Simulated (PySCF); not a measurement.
# H2CO (formaldehyde): NEVPT2(12,10)/STO-3G

Aim: the vertical ionisation energy of H2CO (formaldehyde) at NEVPT2(12,10)/STO-3G, from 2 runs. Input form: a Python script.

The results are computed with PySCF 2.14.0.

6 further runs of the same task are left out: 6 set aside as unsound or not needed.

**The experiment to reproduce.**

From NIST CCCBDB, for the gas: vertical ionisation energy 10.88 eV.

How close the calculation comes is told below.

## (1) The molecule

H2CO: 4 atoms, total charge 0, spin state singlet. SMILES: `C=O`. The shape is that of a PBE0-D4/def2-TZVP optimisation.

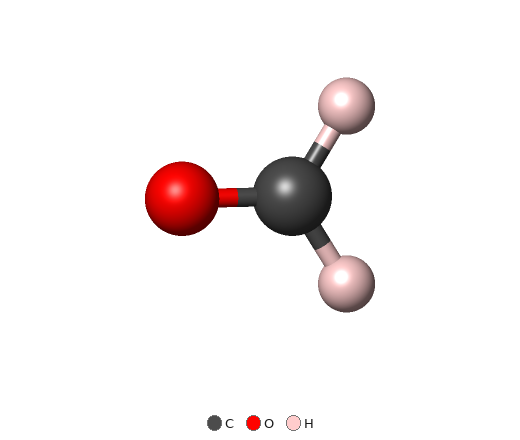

Viewed from a chosen angle; carbon dark grey, oxygen red, hydrogen pink.

## (2) A single-point energy at NEVPT2(12,10)/STO-3G

The input, calc.py:

```python
import numpy
from pyscf import gto, scf, mp, mcscf, mrpt

mol = gto.M(
    atom=[
    ('C', (-0.002800, -0.002200, -0.003300)),
    ('O', (0.692000, 0.544400, 0.801300)),
    ('H', (-0.544800, 0.559700, -0.790500)),
    ('H', (-0.144300, -1.101900, -0.007500)),
],
    basis='sto-3g',
    spin=0,
    charge=0,
    verbose=4,
    max_memory=1860,
)

mf = mol.RHF()
mf.conv_tol = 1e-10
mf.kernel()
if not mf.converged:
    mf = mf.newton().run(mf.mo_coeff, mf.mo_occ)

pt = mp.MP2(scf.addons.convert_to_uhf(mf)).run()
noons, natorbs = mcscf.addons.make_natural_orbitals(pt)
print('natural occupations', numpy.round(noons[:40], 4))
cas = mcscf.CASSCF(mf, 10, 12)
cas.fix_spin_(ss=0.0)
cas.natorb = True
cas.kernel(natorbs)
e_pt2 = mrpt.NEVPT(cas).kernel()
e_tot = cas.e_tot + e_pt2
print('Final energy', e_tot)
```

Launch:

```
$ OMP_NUM_THREADS=1 python calc.py
```

What it wrote:

```text
PySCF version 2.14.0

[INPUT] num. atoms = 4
[INPUT] num. electrons = 16
[INPUT] charge = 0
[INPUT] spin (= nelec alpha-beta = 2S) = 0
[INPUT] symmetry False subgroup None
[INPUT] Mole.unit = angstrom
[INPUT] Symbol           X                Y                Z      unit          X                Y                Z       unit  Magmom
[INPUT]  1 C     -0.002800000000  -0.002200000000  -0.003300000000 AA   -0.005291233149  -0.004157397474  -0.006236096211 Bohr   0.0
[INPUT]  2 O      0.692000000000   0.544400000000   0.801300000000 AA    1.307690478199   1.028766902213   1.514237543614 Bohr   0.0
[INPUT]  3 H     -0.544800000000   0.559700000000  -0.790500000000 AA   -1.029522792663   1.057679711919  -1.493828501469 Bohr   0.0
[INPUT]  4 H     -0.144300000000  -1.101900000000  -0.007500000000 AA   -0.272687479775  -2.082289216658  -0.014172945934 Bohr   0.0

nuclear repulsion = 31.4580732013033
number of shells = 8
number of NR pGTOs = 36
number of NR cGTOs = 12
basis = sto-3g
ecp = {}

******** <class 'pyscf.scf.hf.RHF'> ********
method = RHF
initial guess = minao
damping factor = 0
level_shift factor = 0
DIIS = <class 'pyscf.scf.diis.CDIIS'>
diis_start_cycle = 1
diis_space = 8
diis_damp = 0
SCF conv_tol = 1e-10
SCF conv_tol_grad = None
SCF max_cycles = 50
direct_scf = True
direct_scf_tol = 1e-13
Set gradient conv threshold to 1e-05
Initial guess from minao.
init E= -112.526489941833
  HOMO = -0.249101249747896  LUMO = 0.113622384947212  gap/eV = 9.87021
cycle= 1 E= -112.209443831448  delta_E= 0.317  |g|= 0.619  |ddm|= 2.48
[... 18 lines left out ...]
converged SCF energy = -112.353177641695
[... 32 lines left out ...]
sorting_mo_energy = False
[... 20 lines left out ...]
1-step CASSCF converged in   3 macro ( 13 JK   5 micro) steps
[... 3 lines left out ...]
Natural orbital (expansion on meta-Lowdin AOs) in CAS space
[... 27 lines left out ...]
CASSCF energy = -112.495318545786
[... 2 lines left out ...]
******** <class 'pyscf.mrpt.nevpt2.NEVPT'> ********
NEVPT2 (6e+6e, 10o), ncore = 2, nvir = 0
root = 0
Natural occ [1.99720745 1.99055254 1.98227529 1.9760472  1.97506116 1.89935802
 0.10430218 0.0283901  0.02632952 0.02047653]
Natural orbital (expansion on meta-Lowdin AOs) in CAS space
               #1        #2        #3        #4        #5
0 C 1s           0.00497  -0.00000   0.00375  -0.00932  -0.00002
0 C 2s           0.17436  -0.00000   0.68286  -0.16691  -0.00059
0 C 2px          0.11128   0.07256   0.02130   0.37679  -0.13419
[... 8 lines of this table left out ...]
3 H 1s           0.04547   0.01500   0.32439  -0.34317  -0.51913
               #6        #7        #8        #9        #10
0 C 1s           0.00000  -0.00000   0.00783   0.00001  -0.00011
0 C 2s           0.00002   0.00002  -0.68434  -0.00113  -0.08410
0 C 2px          0.53448   0.57540   0.01024   0.14770  -0.42804
[... 8 lines of this table left out ...]
3 H 1s           0.00000  -0.00001   0.45264  -0.48029  -0.26379
<CAS-nat-orb|mo-hf>  3      3        0.83019223
<CAS-nat-orb|mo-hf>  3      6        0.46551206
<CAS-nat-orb|mo-hf>  4      5       -0.72536450
<CAS-nat-orb|mo-hf>  4      8       -0.68808269
<CAS-nat-orb|mo-hf>  5      3        0.48676057
<CAS-nat-orb|mo-hf>  5      4        0.80492173
<CAS-nat-orb|mo-hf>  6      4       -0.50839575
<CAS-nat-orb|mo-hf>  6      6       -0.81729036
<CAS-nat-orb|mo-hf>  7      5        0.68830840
<CAS-nat-orb|mo-hf>  7      8       -0.72536763
<CAS-nat-orb|mo-hf>  8      7        0.99998907
<CAS-nat-orb|mo-hf>  9      9        0.99998907
<CAS-nat-orb|mo-hf>  10     10      -0.92583516
<CAS-nat-orb|mo-hf>  11     11      -0.99977128
<CAS-nat-orb|mo-hf>  12     12       0.92582750
Sr    (-1)',   E = -0.00000000000000
Si    (+1)',   E = -0.00021109321100
Sijrs (0)  ,   E = 0.00000000000000
Sijr  (+1) ,   E = -0.00000000000000
Srsi  (-1) ,   E = -0.00000000000000
Srs   (-2) ,   E = 0.00000000000000
Sij   (+2) ,   E = -0.00013329817926
Sir   (0)' ,   E = -0.00000000000000
Nevpt2 Energy = -0.000344391390260
Final energy -112.49566293717591
```

Wall time 21 s (1 thread of Arm Neoverse V2, shared host); peak memory 0.16 GiB.

## (3) The doublet cation

The input, calc.py:

```python
import numpy
from pyscf import gto, scf, mp, mcscf, mrpt

mol = gto.Mole()
mol.atom = '''
C     -0.002800    -0.002200    -0.003300
O      0.692000     0.544400     0.801300
H     -0.544800     0.559700    -0.790500
H     -0.144300    -1.101900    -0.007500
'''
mol.basis = 'sto-3g'
mol.spin = 1
mol.charge = 1
mol.verbose = 3
mol.max_memory = 1860
mol.build()

mf = mol.ROHF()
mf.conv_tol = 1e-10
mf.kernel()
if not mf.converged:
    mf = mf.newton().run(mf.mo_coeff, mf.mo_occ)

pt = mp.MP2(scf.addons.convert_to_uhf(mf)).run()
noons, natorbs = mcscf.addons.make_natural_orbitals(pt)
print('natural occupations', numpy.round(noons[:40], 4))
cas = mcscf.CASSCF(mf, 10, 11)
cas.fix_spin_(ss=0.75)
cas.natorb = True
cas.kernel(natorbs)
e_pt2 = mrpt.NEVPT(cas).kernel()
e_final = cas.e_tot + e_pt2
print(f'total energy: {e_final:.8f} hartree')
```

Launch:

```
$ OMP_NUM_THREADS=1 python calc.py
```

What it wrote:

```text
converged SCF energy = -112.075052013509
E(UMP2) = -112.168387701096  E_corr = -0.0933356875877817
E(SCS-UMP2) = -112.171756919649  E_corr = -0.0967049061400451
natural occupations [2.     2.     1.9984 1.9902 1.9854 1.9827 1.9632 1.0035 0.0396 0.0176
 0.0102 0.0091]
CASSCF energy = -112.204891887702
CASCI E = -112.204891887702  E(CI) = -39.6548505333200  S^2 = 0.7500000
Sr    (-1)',   E = -0.00000000000000
Si    (+1)',   E = -0.00021815619208
Sijrs (0)  ,   E = 0.00000000000000
Sijr  (+1) ,   E = -0.00000000000000
Srsi  (-1) ,   E = -0.00000000000000
Srs   (-2) ,   E = 0.00000000000000
Sij   (+2) ,   E = -0.00012847740204
Sir   (0)' ,   E = -0.00000000000000
Nevpt2 Energy = -0.000346633594125
total energy: -112.20523852 hartree
```

Run time: 25 s. Hardware: 1 thread of Arm Neoverse V2, shared host; peak memory 0.16 GiB.

## (4) Results

At NEVPT2(12,10)/STO-3G:

```
                                           quantity          value
                         singlet H2CO: total energy  -112.49566 Eh
 singlet H2CO: dipole moment (Hartree–Fock density)         1.50 D
  singlet H2CO: HOMO energy (Hartree–Fock orbitals)       -9.58 eV
  singlet H2CO: LUMO energy (Hartree–Fock orbitals)        7.91 eV
singlet H2CO: HOMO–LUMO gap (Hartree–Fock orbitals)       17.49 eV
                       doublet cation: total energy  -112.20524 Eh
 vertical ionisation energy (to the doublet cation)       7.903 eV
```

What this shows: Removing an electron at fixed nuclei costs 7.90 eV (182 kcal/mol). The measured vertical value is 10.88 eV (NIST CCCBDB): this level is 2.98 eV (27 %) too low. In a minimal basis such a difference can be off by several eV, whatever the method.
